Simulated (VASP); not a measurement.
# NbSi₂: projected density of states

NbSi₂, hexagonal, space group P6₂22 (No. 180); a = 4.752 Å and c = 6.533 Å. Computed with PBE in VASP (7 × 7 × 5 k-points). The curves are smoothed (Gaussian, σ = 0.1 eV). Projections count the spheres around the atoms, so they don't add up to the total; percentages are shares of the projected part. Zero is the Fermi level. Bands go on below the plot.

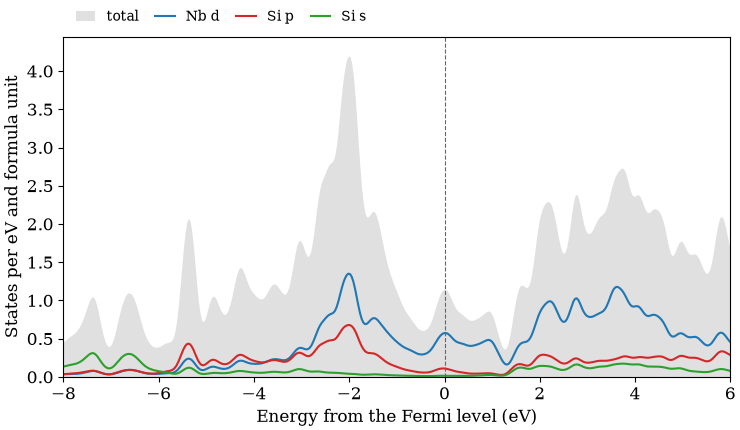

At the Fermi level lie 1.2 states per eV and formula unit, mainly Nb d (82 %) with Si p (15 %). The Fermi level lies at a peak of the curve, which within 1.5 eV falls to 0.61 below and 0.36 above. The tallest filled peak in the plot stands near −2.0 eV and is mainly Nb d (64 %) with Si p (34 %).

The run (VASP, SCF and DOS, PBE+D3(BJ), NbSi2, 9 atoms, k-mesh 7×7×5, cutoff 400 eV) took 21 s on 4 MPI ranks of Intel Xeon Platinum 8488C (Sapphire Rapids), shared host.
